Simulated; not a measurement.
# Ir2P: single-point calculation

The run: single-point calculation of Ir2P (Fm-3m, 3 atoms in the cell). Method and program: DFT PBEsol, scalar-relativistic, plane waves, PAW, no spin polarisation.

The structure derives from an entry of the Crystallography Open Database. Figures and captions count atoms from 1; the log counts them from 0 in places.

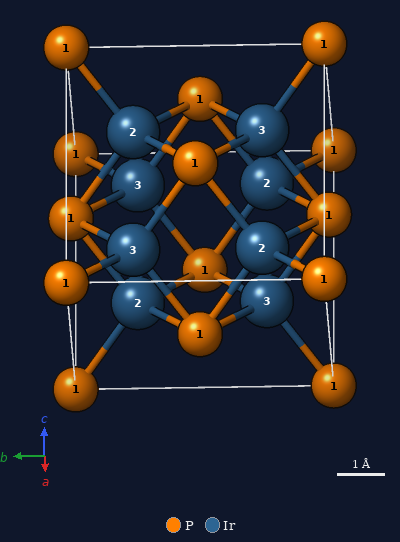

**Figure 1.** The structure (ball-and-stick view of the cell 4 times as large as that of the calculation, set on its symmetry axes, seen at an oblique angle; atoms are numbered from 1 in the order of the input). Near neighbours in the crystal (not all of them lie inside the picture): P has 8 Ir at 2.40 Å; Ir has 4 P at 2.40 Å.

Results in brief

```json
{"quantity": "outcome", "value": "converged"}
{"quantity": "space group (tolerance 0.01 Å)", "value": "Fm-3m (225)"}
{"quantity": "electrons treated", "value": "39"}
{"quantity": "free energy", "value": "−24339.4051 eV"}
{"quantity": "Fermi energy", "value": "20.728 eV"}
{"quantity": "gap on the k-point mesh", "value": "none (metallic)"}
{"quantity": "pressure", "value": "−0.11 GPa"}
{"quantity": "largest force (length of the vector)", "value": "under 0.001 eV/Å"}
{"quantity": "hardware", "value": "4 threads of Arm Neoverse V2, 24 GiB of memory available, shared host"}
{"quantity": "peak memory", "value": "0.3 GiB"}
```

Spin–orbit coupling is left out, which matters for Ir.

Input file
```yaml
crystal:
  lattice:
    - [0.0, 2.7675005148, 2.7675005148]
    - [2.7675005148, 0.0, 2.7675005148]
    - [2.7675005148, 2.7675005148, 0.0]
  atoms:
    - { symbol: P, position: [0.0, 0.0, 0.0] }
    - { symbol: Ir, position: [0.25, 0.25, 0.25] }
    - { symbol: Ir, position: [0.75, 0.75, 0.75] }
basis:
  ecutwfc: 420
kpoints:
  mp_grid: { grid: [6, 6, 6] }
hamiltonian:
  xc: pbesol
scf:
  occupations: { method: gaussian, width: 0.1 }
output:
  forces: true
  stress: true
  eigenvalues: true
```

Run as:
```bash
dft run input.yaml --threads 4 --pin off --max-ram 10240MiB --backend cpu --events-out ev --progress --plain --runs-dir out
```

Output
```
Engine: dft, aarch64-unknown-linux-gnu
Pseudopotentials: kind: paw
Pseudopotential: P, paw, valence charge 5, recommended cutoff 420 eV (normal), P.paw
Pseudopotential: Ir, paw, valence charge 17, recommended cutoff 420 eV (normal), Ir.paw
Functional definition: PBEsol
  exchange = pbesol_x
  correlation = pbesol_c
Crystal: 3 atoms, lattice volume = 42.393 Å³
Basis set: ecut = 420 eV, 869 PW (Γ), exchange–correlation on 54×54×54 points (8 copies of the dense FFT grid, shifted against one another)
Bands: 24, of which v1, the nominal top of the filled ones, is band 20 counted from 1 (19 counted from 0)
Symmetry: 48 space group operations
Space group: Fm-3m (ITA 225), of the structure as read, at distance tolerance 3.5e-5 Å
k-points: 16 of 216
Non-local potential: P, projectors of the file, l = 0: 2, l = 1: 2, l = 2: 2
Non-local potential: Ir, projectors of the file, l = 0: 3, l = 1: 2, l = 2: 2, l = 3: 1
PAW form: soft (Blöchl's): semilocal exchange-correlation on the pseudo side does not see the compensation charge
PAW frozen core: P, regenerated for the run's functional, and the local potential with it (the file was generated under x = pbe(κ = 0.804, μ = 0.2195149727645171), c = pbe(β = 0.06672455060314922))
PAW frozen core: Ir, regenerated for the run's functional, and the local potential with it (the file was generated under x = pbe(κ = 0.804, μ = 0.2195149727645171), c = pbe(β = 0.06672455060314922))
PAW one-centre angular grid: P, 110 points (default); XC on 64 Gauss nodes
PAW one-centre angular grid: Ir, 590 points (default); XC on 64 Gauss nodes
Initial density: superposition of atomic densities (neutral atoms: chi_scale 0, normalization atom), corrected by the library's trained network
Initial wavefunctions: pseudopotential atomic-orbital guess
Functional: x = pbesol(κ = 0.804, μ = 0.12345679012345678), c = pbesol(β = 0.046)
SCF iter   1: F=—  HF=-24339.406037 eV  |F-HF|=—  |Δ(HF+E_count)|=         —  Δρ=5.35e-3  dr2=6.11e-3  ethr=1.77e-3  ⟨swp⟩=5.0  Hψ=1626  notcnv=0
preconditioner: auto → none  [insulator: Δε(μ)=0.112 eV  Ē_g=8.581 eV  σ=0.100 eV  W_gap=0.56  n_scr=14 (ndim 8)  ℏωp=27.4 eV  f_vac=0.002  D(μ)=1.82/eV (n_scr^D=14)  ε∞_Penn≈11.2]
SCF iter   2: F=—  HF=-24339.405110 eV  |F-HF|=—  |Δ(HF+E_count)|=   9.28e-4  Δρ=2.36e-3  dr2=5.54e-4  ethr=1.57e-5  ⟨swp⟩=2.3  Hψ=681  notcnv=0
SCF iter   3: F=—  HF=-24339.405128 eV  |F-HF|=—  |Δ(HF+E_count)|=   1.86e-5  Δρ=5.37e-4  dr2=2.81e-5  ethr=1.42e-6  ⟨swp⟩=2.2  Hψ=544  notcnv=0
SCF iter   4: F=—  HF=-24339.405142 eV  |F-HF|=—  |Δ(HF+E_count)|=   1.38e-5  Δρ=5.52e-5  dr2=5.83e-7  ethr=7.20e-8  ⟨swp⟩=2.8  Hψ=620  notcnv=0
iter 5 did not close the SCF: its close was put off for the readings that it lacked (scf_convergence_deferred on its scf_iter line)
SCF iter   5: F=-24339.405142 eV  HF=-24339.405142 eV  |F-HF|=2.20e-8  |Δ(HF+E_count)|=   7.44e-8  Δρ=1.54e-5  dr2=2.30e-8  ethr=1.49e-9  ⟨swp⟩=3.0  Hψ=686  notcnv=0
SCF iter   6: F=-24339.405142 eV  HF=-24339.405142 eV  |F-HF|=1.93e-10  |Δ(HF+E_count)|=   2.34e-8  Δρ=1.22e-6  dr2=1.39e-10  ethr=5.89e-11  ⟨swp⟩=3.3  Hψ=1372  notcnv=0
SCF 1 converged in 6 iterations: F = -24339.405142 eV  dr2 = 1.39e-10
  greatest PAW one-centre occupation: 1.000 electrons in one spin orbital (limit 2), on the Ir atom at site 2 (counted from 0), in its partial waves of l = 0
SCF converged after 6 iterations
Free energy (F): -24339.405142 eV
Harris-Foulkes:  -24339.405142 eV  (|F-HF|=1.93e-10)
Internal energy: -24339.395453 eV  (E = F + TS)
E sigma→0 (E₀):  -24339.400298 eV
Entropy (-TS):   -0.009689 eV (-3.230 meV/atom)
Fermi energy:    20.727731 eV
--- Per-component energies (eV) ---
  E_band       = -263.836626
  E_kinetic    = 1330.540892
  E_local      = -2872.536308  (includes V_loc(G=0)·N_el)
  E_nonlocal   = 183.952493
  E_hartree    = 1119.039288
  E_xc         = -598.122839
  E_vxc        = -665.544568  (∫ρ·V_xc dr)
  E_paw        = -18732.628275  (= ΣΔE_a)
  E_vpaw       = -478.327598  (= ΣTr[D̂ρ^β])
  E_aug_tail   = 0.000129  (compensation charges beyond the density's cutoff)
  E_ewald      = -4770.217497
  E_core_change = 0.576666  (= ΣΔE_core)
  E_smearing   = -0.009689  (= −TS)
  E_closure    = -0.000000  (closes the sum)
  Σ components = -24339.405142   (vs F -24339.405142, Δ=0.00e0)
--- Forces (eV/Å), atoms counted from 1 ---
  atom   1  P     -0.00000000     0.00000000     0.00000000
  atom   2  Ir    -0.00000000     0.00000000    -0.00000000
  atom   3  Ir    -0.00000000     0.00000000     0.00000000
  max |Σ_I F_I| component: 6.01e-17 eV/Å
--- Stress (GPa, compression-positive) ---
       -0.110784      -0.000000       0.000000
        0.000000      -0.110784      -0.000000
        0.000000       0.000000      -0.110784
  P = ⅓ Tr σ = -0.1108 GPa (-1.108 kbar)
--- Band table (eV; the first three rows and the last of 16) ---
  k-point 0: bands = ["-71.5949", "-71.5430", "-28.6395", "-28.6395", "-28.6395", "-28.3550", "-28.3550", "-28.3550", "6.0831", "12.9753", "12.9753", "12.9753", "14.6200", "14.6200", "20.0497", "20.0497", "20.0497", "20.9622", "22.2279", "22.2279", "25.0175", "25.0175", "25.0175", "25.5387"]
  k-point 1: bands = ["-71.5914", "-71.5464", "-28.6236", "-28.6213", "-28.6213", "-28.3778", "-28.3749", "-28.3749", "6.4293", "12.8465", "13.2071", "13.2071", "14.9316", "14.9316", "19.3530", "19.5742", "19.5742", "21.0343", "21.0343", "21.8038", "22.7567", "24.8945", "24.8945", "25.9739"]
  k-point 2: bands = ["-71.5819", "-71.5559", "-28.5783", "-28.5711", "-28.5711", "-28.4370", "-28.4289", "-28.4289", "7.2267", "12.7416", "13.7800", "13.7800", "15.8301", "15.8301", "18.1469", "18.4411", "18.4411", "19.2459", "19.2459", "19.5479", "23.5812", "24.9688", "24.9688", "27.2465"]
  k-point 15: bands = ["-71.5732", "-71.5646", "-28.7146", "-28.6915", "-28.5927", "-28.4138", "-28.3152", "-28.2992", "8.1275", "12.2501", "13.8186", "15.0522", "15.9222", "16.2494", "16.3579", "17.9813", "18.5507", "18.5558", "19.3231", "19.9071", "22.3669", "22.4013", "26.9096", "27.8695"]
```

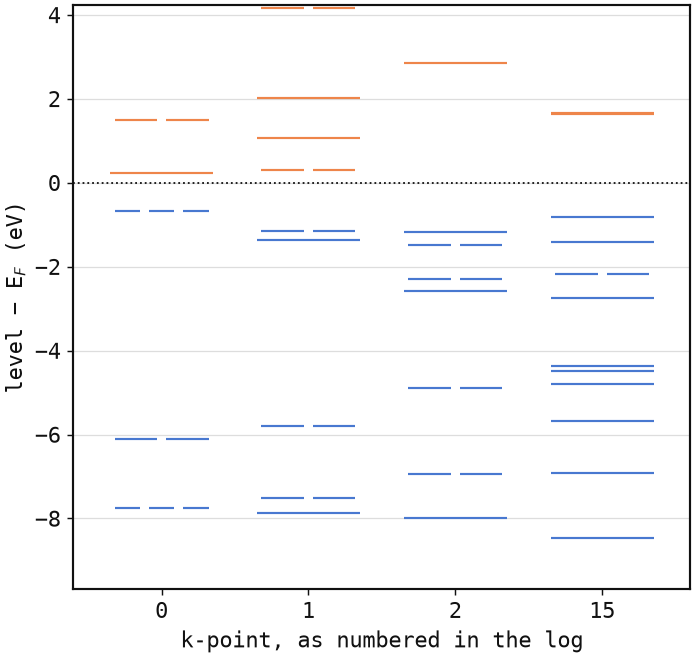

**Figure 2.** Kohn–Sham levels near the Fermi level (dotted) at the few k-points that the log prints; levels within 0.02 eV of each other stand side by side. The system is metallic on the full mesh.

Run time: the PBEsol single point behind this (3 atoms in its input) took 0.43 s on 4 threads of Arm Neoverse V2. The machine was shared, so the time is rough. The program was a development build.
